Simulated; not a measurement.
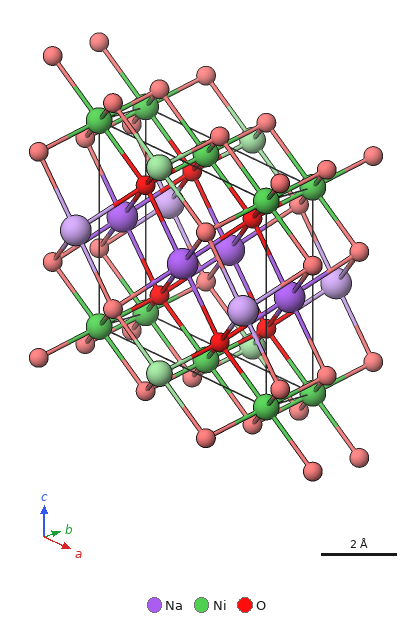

**Figure 1.** The structure (ball-and-stick view of the cell 2 times as large as that of the calculation, set on its symmetry axes, seen slightly off an axis; neighbours outside the cell are drawn fainter). An atom can appear more than once, as a periodic image. Near neighbours in the periodic cell (some may lie outside the picture): Na has 6 O at 2.29 to 2.34 Å; Ni has 6 O at 1.95 to 2.17 Å; O has 3 Na at 2.29 to 2.34 Å and 3 Ni at 1.95 to 2.17 Å.

# Single-point calculation, with input and output: NaNiO$_{2}$ (part 1 of 2)

- system: NaNiO$_{2}$ (C2/m, 4 atoms in the cell)
- method: DFT, PBE, PAW with the program's default frozen-core files, fully relativistic files with spin-orbit coupling

The structure derives from an entry of the Crystallography Open Database. It belongs to a series of runs on one base structure; here: spin-orbit coupling, moments along 010, PAW files.

**The input**
```yaml
crystal:
  lattice:
    - [2.665, -1.43, 0.0]
    - [2.665, 1.43, 0.0]
    - [-1.9576592612, 0.0, 5.2359975379]
  atoms:
    - { symbol: Na, position: [0.5, 0.5, 0.5] }
    - { symbol: Ni, position: [0.0, 0.0, 0.0], spin: 0.7, spin_axis: [0.0, 1.0, 0.0] }
    - { symbol: O, position: [0.278, 0.278, 0.795] }
    - { symbol: O, position: [0.722, 0.722, 0.205] }
magnetization:
  noncollinear: true
  spin_orbit: true
kpoints:
  mp_grid: { grid: [11, 11, 5] }
scf:
  occupations: { method: fermi_dirac, width: 0.1 }
  convergence: { dr2_threshold: 1.0e-09 }
  max_iter: 120
  lower_state_search: "off"
hamiltonian:
  xc: pbe
  pseudopotentials: { kind: paw_fr }
output:
  eigenvalues: false
  hubbard: { sites: [{ species: Ni, l: d }] }
  write_density: true
  write_potential: true
  elf: true
  volumetric_format: npy
```

Run as:
```bash
dft run input.yaml --threads 2 --pin off --max-ram 6144MiB --backend cpu --events-out ev --progress --plain --runs-dir out
```

**Log**
```
settings of this run that can trade accuracy for cost: output.eigenvalues: false. Do not mix this run's numbers with those of runs without the same settings; the input reference describes each key
Engine: dft, x86_64-unknown-linux-gnu
Pseudopotentials: kind: paw_fr
Pseudopotential: Na, paw_fr, valence charge 9, recommended cutoff 420 eV (normal), Na.paw#standard-fr
Pseudopotential: Ni, paw_fr, valence charge 18, recommended cutoff 420 eV (normal), Ni.paw#standard-fr
Pseudopotential: O, paw_fr, valence charge 6, recommended cutoff 420 eV (normal), O.paw#standard-fr
Functional definition: PBE
  parameter kappa = 0.804
  parameter beta = 0.06672455060314922
  exchange = pbe_x(kappa = kappa, mu = beta*pi^2/3)
  correlation = pbe_c(beta = beta)
Crystal: 4 atoms, lattice volume = 39.908 Å³
Basis set: ecut = 420 eV, 775 PW (Γ)
Bands: 48, of which v1, the nominal top of the filled ones, is band 39 counted from 1 (38 counted from 0)
Symmetry: 4 space group operations
Magnetic group: BNS 12.58 (UNI 65), of the structure as read, at distance tolerance 3.4e-5 Å
k-points: 168 of 605
Projection manifold: j_resolved (fully-relativistic pseudo-atomic orbitals)
Non-local potential: Na, projectors of the file, l = 0: 3, l = 1: 4, l = 2: 2
Non-local potential: Ni, projectors of the file, l = 0: 3, l = 1: 4, l = 2: 6, l = 3: 2
Non-local potential: O, projectors of the file, l = 0: 2, l = 1: 4, l = 2: 2
PAW form: soft (Blöchl's): semilocal exchange-correlation on the pseudo side does not see the compensation charge
PAW one-centre angular grid: Na, 110 points (default); XC on 185 of its mesh's 2595 points in the sphere
PAW one-centre angular grid: Ni, 590 points (default); XC on 64 Gauss nodes
PAW one-centre angular grid: O, 110 points (default); XC on 64 Gauss nodes
Initial density: superposition of atomic densities (chi_scale 0.1, normalization cell, long waves kept (reshape's long-wave potential 0.10 eV rms))
Starting moments: Σ|m| = 0.7 μB on 1 of 4 sites
Initial wavefunctions: pseudopotential atomic-orbital guess
Functional: x = pbe(κ = 0.804, μ = 0.2195149727645171), c = pbe(β = 0.06672455060314922)
SCF iter   1: F=—  HF=-8464.342473 eV  |F-HF|=—  |Δ(HF+E_count)|=         —  Δρ=3.02e-1  dr2=2.68e1  dr2_m=5.23e-1  ethr=3.10e-3  |M|=2.73e-1 ∫|m|=2.78e-1 μB  |m|>n=0.0e0 m-floor=0.0e0 τ_xc=1.5e-16 mc-row=0.0e0  β_m=0.30  ⟨swp⟩=8.4  Hψ=39540  notcnv=0  defer=109
preconditioner: auto → Kerker (q_TF=auto, 2.718 Å⁻¹)  [metal: Δε(μ)=0.003 eV  Ē_g=16.246 eV  σ=0.100 eV  W_gap=0.01  n_scr=16 (ndim 8)  ℏωp=31.7 eV  f_vac=0.000  D(μ)=2.99/eV (n_scr^D=32)]
spin=Noncollinear: Kerker preconditioning applied to the charge; magnetization (m_x, m_y, m_z) channels mix plain (no charge-response kernel on spin).
SCF iter   2: F=—  HF=-8461.480610 eV  |F-HF|=—  |Δ(HF+E_count)|=    2.86e0  Δρ=1.36e-1  dr2=3.88e0  dr2_m=1.20e-1  ethr=3.10e-3  |M|=6.59e-1 ∫|m|=6.63e-1 μB  |m|>n=0.0e0 m-floor=0.0e0 τ_xc=1.6e-5 mc-row=0.0e0  β_m=1.00  ⟨swp⟩=3.0  Hψ=19479  notcnv=0  defer=332
SCF iter   3: F=—  HF=-8460.893742 eV  |F-HF|=—  |Δ(HF+E_count)|=   5.87e-1  Δρ=5.95e-2  dr2=7.41e-1  dr2_m=1.76e-2  ethr=3.10e-3  |M|=7.95e-1 ∫|m|=8.05e-1 μB  |m|>n=0.0e0 m-floor=0.0e0 τ_xc=3.0e-4 mc-row=0.0e0  β_m=1.00  ⟨swp⟩=2.3  Hψ=16800  notcnv=0  defer=331
SCF iter   4: F=—  HF=-8460.799678 eV  |F-HF|=—  |Δ(HF+E_count)|=   9.41e-2  Δρ=2.14e-2  dr2=1.38e-1  dr2_m=3.55e-2  ethr=1.90e-3  |M|=9.31e-1 ∫|m|=9.45e-1 μB  |m|>n=0.0e0 m-floor=0.0e0 τ_xc=5.2e-4 mc-row=0.0e0  β_m=1.00  ⟨swp⟩=2.6  Hψ=15682  notcnv=0  defer=335
SCF iter   5: F=—  HF=-8460.827326 eV  |F-HF|=—  |Δ(HF+E_count)|=   2.76e-2  Δρ=4.09e-2  dr2=5.94e-1  dr2_m=2.01e-2  ethr=3.55e-4  |M|=9.81e-1 ∫|m|=1.00e0 μB  |m|>n=0.0e0 m-floor=0.0e0 τ_xc=8.5e-4 mc-row=0.0e0  β_m=1.00  ⟨swp⟩=2.3  Hψ=15568  notcnv=0  defer=335
SCF iter   6: F=—  HF=-8460.768643 eV  |F-HF|=—  |Δ(HF+E_count)|=   5.87e-2  Δρ=8.32e-3  dr2=3.16e-2  dr2_m=8.55e-4  ethr=3.55e-4  |M|=9.86e-1 ∫|m|=1.01e0 μB  |m|>n=0.0e0 m-floor=0.0e0 τ_xc=1.2e-3 mc-row=0.0e0  β_m=0.30  ⟨swp⟩=2.0  Hψ=12917  notcnv=0  defer=334
SCF iter   7: F=—  HF=-8460.795057 eV  |F-HF|=—  |Δ(HF+E_count)|=   2.64e-2  Δρ=1.08e-2  dr2=2.69e-2  dr2_m=1.15e-3  ethr=8.11e-5  |M|=9.89e-1 ∫|m|=1.01e0 μB  |m|>n=0.0e0 m-floor=0.0e0 τ_xc=1.3e-3 mc-row=0.0e0  β_m=0.30  ⟨swp⟩=2.3  Hψ=12311  notcnv=0  defer=334
Mixer restart at iter 7: flushing history
spin-set hold released at iteration 7 (site moments contracting): the magnetisation degrees of freedom join the quasi-Newton model from the next iteration; the mixer history was flushed
SCF iter   8: F=—  HF=-8460.810727 eV  |F-HF|=—  |Δ(HF+E_count)|=   1.57e-2  Δρ=2.96e-3  dr2=2.36e-3  dr2_m=4.27e-4  ethr=6.90e-5  |M|=9.93e-1 ∫|m|=1.02e0 μB  |m|>n=0.0e0 m-floor=0.0e0 τ_xc=1.2e-3 mc-row=0.0e0  β_m=0.42  ⟨swp⟩=2.0  Hψ=9109  notcnv=0  defer=332
SCF iter   9: F=—  HF=-8460.822462 eV  |F-HF|=—  |Δ(HF+E_count)|=   1.17e-2  Δρ=4.30e-3  dr2=4.53e-3  dr2_m=3.58e-4  ethr=6.06e-6  |M|=9.95e-1 ∫|m|=1.02e0 μB  |m|>n=0.0e0 m-floor=0.0e0 τ_xc=1.2e-3 mc-row=0.0e0  β_m=0.68  ⟨swp⟩=2.0  Hψ=15448  notcnv=0  defer=326
SCF iter  10: F=—  HF=-8460.829172 eV  |F-HF|=—  |Δ(HF+E_count)|=   6.71e-3  Δρ=2.66e-3  dr2=2.73e-3  dr2_m=3.70e-4  ethr=6.06e-6  |M|=9.99e-1 ∫|m|=1.03e0 μB  |m|>n=0.0e0 m-floor=0.0e0 τ_xc=1.2e-3 mc-row=0.0e0  β_m=0.85  ⟨swp⟩=2.0  Hψ=15210  notcnv=0  defer=326
SCF iter  11: F=—  HF=-8460.829092 eV  |F-HF|=—  |Δ(HF+E_count)|=   7.98e-5  Δρ=1.32e-3  dr2=8.12e-4  dr2_m=4.32e-5  ethr=6.06e-6  |M|=9.99e-1 ∫|m|=1.03e0 μB  |m|>n=0.0e0 m-floor=0.0e0 τ_xc=1.3e-3 mc-row=0.0e0  β_m=0.81  ⟨swp⟩=1.0  Hψ=7767  notcnv=0  defer=326
SCF iter  12: F=—  HF=-8460.829004 eV  |F-HF|=—  |Δ(HF+E_count)|=   8.78e-5  Δρ=3.83e-4  dr2=6.36e-5  dr2_m=2.00e-6  ethr=2.08e-6  |M|=9.99e-1 ∫|m|=1.03e0 μB  |m|>n=0.0e0 m-floor=0.0e0 τ_xc=1.3e-3 mc-row=0.0e0  β_m=0.91  ⟨swp⟩=2.0  Hψ=8941  notcnv=0  defer=326
SCF iter  13: F=—  HF=-8460.828992 eV  |F-HF|=—  |Δ(HF+E_count)|=   1.21e-5  Δρ=9.59e-5  dr2=7.84e-6  dr2_m=5.70e-7  ethr=1.63e-7  |M|=9.99e-1 ∫|m|=1.03e0 μB  |m|>n=0.0e0 m-floor=0.0e0 τ_xc=1.3e-3 mc-row=0.0e0  β_m=0.90  ⟨swp⟩=2.3  Hψ=11346  notcnv=0  defer=326
SCF iter  14: F=—  HF=-8460.828992 eV  |F-HF|=—  |Δ(HF+E_count)|=   3.80e-7  Δρ=1.30e-4  dr2=5.85e-6  dr2_m=8.97e-8  ethr=2.01e-8  |M|=9.99e-1 ∫|m|=1.03e0 μB  |m|>n=0.0e0 m-floor=0.0e0 τ_xc=1.3e-3 mc-row=0.0e0  β_m=0.95  ⟨swp⟩=2.0  Hψ=12956  notcnv=0  defer=326
SCF iter  15: F=—  HF=-8460.828991 eV  |F-HF|=—  |Δ(HF+E_count)|=   1.05e-6  Δρ=2.14e-5  dr2=1.06e-7  dr2_m=3.19e-8  ethr=1.50e-8  |M|=9.99e-1 ∫|m|=1.03e0 μB  |m|>n=0.0e0 m-floor=0.0e0 τ_xc=1.3e-3 mc-row=0.0e0  β_m=0.94  ⟨swp⟩=1.3  Hψ=8864  notcnv=0  defer=326
SCF iter  16: F=—  HF=-8460.828990 eV  |F-HF|=—  |Δ(HF+E_count)|=   2.62e-7  Δρ=1.03e-5  dr2=2.98e-8  dr2_m=3.35e-9  ethr=2.72e-10  |M|=9.99e-1 ∫|m|=1.03e0 μB  |m|>n=0.0e0 m-floor=0.0e0 τ_xc=1.3e-3 mc-row=0.0e0  β_m=0.97  ⟨swp⟩=2.0  Hψ=14113  notcnv=0  defer=326
SCF iter  17: F=—  HF=-8460.828990 eV  |F-HF|=—  |Δ(HF+E_count)|=  6.46e-10  Δρ=2.66e-6  dr2=1.46e-9  dr2_m=7.67e-10  ethr=7.63e-11  |M|=9.99e-1 ∫|m|=1.03e0 μB  |m|>n=0.0e0 m-floor=0.0e0 τ_xc=1.3e-3 mc-row=0.0e0  β_m=0.97  ⟨swp⟩=2.2  Hψ=10270  notcnv=0  defer=326
SCF iter  18: F=-8460.828990 eV  HF=-8460.828990 eV  |F-HF|=2.09e-10  |Δ(HF+E_count)|=  6.24e-10  Δρ=9.74e-7  dr2=2.97e-10  dr2_m=4.13e-11  ethr=2.56e-12  |M|=9.99e-1 ∫|m|=1.03e0 μB  |m|>n=0.0e0 m-floor=0.0e0 τ_xc=1.3e-3 mc-row=0.0e0  ⟨swp⟩=3.0  Hψ=17855  notcnv=0
SCF 1 converged in 18 iterations: F = -8460.828990 eV  dr2 = 2.97e-10
  greatest PAW one-centre occupation: 1.000 electrons in one spin orbital (limit 2), on the Ni atom at site 1 (counted from 0), in its partial waves of l = 1
```

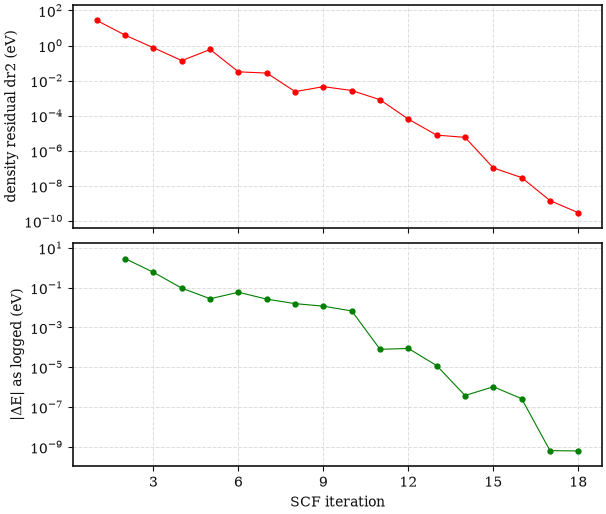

**Figure 2.** Convergence of the self-consistent field: density residual dr2 and size of the energy change against the SCF iteration. The residual comes down, with one marked jump up, by a factor of about 4, at step 5.

```
SCF converged after 18 iterations
Magnetization: |M| = 0.9991 μB,  M = (-0.0000, +0.9991, +0.0000) μB
Absolute magnetization: 1.0307 μB (∫|m|, with the PAW one-centre terms)
  site 0: m = (-0.0000, +0.0042, +0.0000) μB, |m| = 0.0042 μB  (R = 0.95 Å)
  site 1: m = (-0.0000, +0.7364, +0.0000) μB, |m| = 0.7364 μB  (R = 0.81 Å)
  site 2: m = (-0.0000, +0.1056, +0.0000) μB, |m| = 0.1056 μB  (R = 0.81 Å)
  site 3: m = (-0.0000, +0.1056, +0.0000) μB, |m| = 0.1056 μB  (R = 0.81 Å)
Free energy (F): -8460.828990 eV
Harris-Foulkes:  -8460.828990 eV  (|F-HF|=2.09e-10)
Internal energy: -8460.791326 eV  (E = F + TS)
E sigma→0 (E₀):  -8460.810158 eV
Entropy (-TS):   -0.037665 eV (-9.416 meV/atom)
Fermi energy:    9.650787 eV
--- Per-component energies (eV) ---
  E_band       = -587.580223
  E_kinetic    = 746.831596
  E_local      = -6198.492589  (includes V_loc(G=0)·N_el)
  E_nonlocal   = 845.601280
  E_hartree    = 2496.269784
  E_xc         = -270.583780
  E_vxc        = -346.734525  (∫ρ·V_xc dr)
  E_paw        = -2204.601645  (= ΣΔE_a)
  E_vpaw       = -627.331400  (= ΣTr[D̂ρ^β])
  E_aug_tail   = 0.005138  (compensation charges beyond the density's cutoff)
  E_ewald      = -3875.821109
  E_smearing   = -0.037665  (= −TS)
  E_closure    = -0.000000  (closes the sum)
  Σ components = -8460.828990   (vs F -8460.828990, Δ=0.00e0)
--- Occupation matrices: 1 shell (Löwdin-built; ε = 2.00e-2, provisional) ---
  Ni1 d_3D: site group C2h (2/m)
  Ni1 d_3D spinor Tr n = 8.3489  λ = 0.389 0.468 0.594 0.959 0.985 0.986 0.990 0.990 0.992 0.997  [xz 0.62 (Eg 1.00) E1/2g(1.00) | yz 0.65 (Eg 0.99) E1/2g(1.00) | yz 0.70 (Eg 0.99) E1/2g(1.00) | xz 0.59 (Eg 0.99) E1/2g(1.00) | 6× z2 0.33 (T2g 1.00) E1/2g(1.00)]
  Tr n, λ and their labels are of the run-group-symmetrised matrices; stabiliser: 4 of 8 elements of G0×{1,Θ} (closed), max defect 1.2e-15 at τ = 4.2e-3
settings of this run that can trade accuracy for cost: output.eigenvalues: false. Do not mix this run's numbers with those of runs without the same settings; the input reference describes each key
```

**File occupations.tsv**
```
# site	symbol	l	channel	k	occupation	cluster	real_ylm_label	real_ylm_weight	cubic_label	cubic_weight	pseudocubic_irrep	site_irrep	w_site_irrep	cell_site_irrep	w_cell_site_irrep
# site_irrep/w_site_irrep = the cluster's dominant irrep under the shell's site group (Mulliken, in the setting of the per-shell frame z, x; double-valued rows on a spinor block under rep=spin_orbital) and its weight, the cluster's purity; - without a site group
# cell_site_irrep/w_cell_site_irrep = the same under the site's group on the run's cell, the crystal's operations that keep its lattice, with its own per-shell comment where it differs; - as there, and where that group is no smaller or either group is refused
# per-shell comment: orbit = the lowest-index site symmetry-equivalent to the shell's (equal orbit: frames transported one onto the other, site_irrep comparable row by row); site group = Schoenflies (Hermann-Mauguin) with its order |G| and the Cartesian reference frame z, x its Mulliken setting refers to; rep = the representation it acts by
# run-wide comments: labels = the matrices that occupation, Tr n and the labels are of; stabiliser = how many of the operations of the cell's group, counted once without and once with time reversal, leave the matrices, ahead of any post-hoc average, as they are within tolerance, on spinors without spin-orbit coupling up to a turn of all spins (closed: these form a group); max_defect = the most by which one of these changes a shell's matrix (Frobenius norm, both spins together: an unpolarised matrix counts once for each spin)
# basis = Löwdin-built
# labels = run-group-symmetrised matrices
# epsilon = 2.000000e-2 provisional = true under_converged = false
# stabiliser = 4/8 closed max_defect = 1.225293e-15 tolerance = 4.242641e-3
# site 1 Ni l=2_3D: orbit=1, site group C2h (2/m), |G|=4, z=[0.000000, -1.000000, 0.000000], x=[1.000000, 0.000000, 0.000000], rep=spin_orbital
1	Ni	2_3D	spinor	0	0.389234	0	xz	0.6199	xz	0.6199	Eg	E1/2g	1.0000	-	-
1	Ni	2_3D	spinor	1	0.467602	1	yz	0.6458	yz	0.6458	Eg	E1/2g	1.0000	-	-
1	Ni	2_3D	spinor	2	0.593748	2	yz	0.7012	yz	0.7012	Eg	E1/2g	1.0000	-	-
1	Ni	2_3D	spinor	3	0.958747	3	xz	0.5918	xz	0.5918	Eg	E1/2g	1.0000	-	-
```

The run behind this (4 atoms in its input) took 31 s of wall time on 2 threads of Intel Xeon 6975P-C (Granite Rapids), with a peak memory of 0.85 GiB. The host was shared, so the time is rough. The program was a development build.
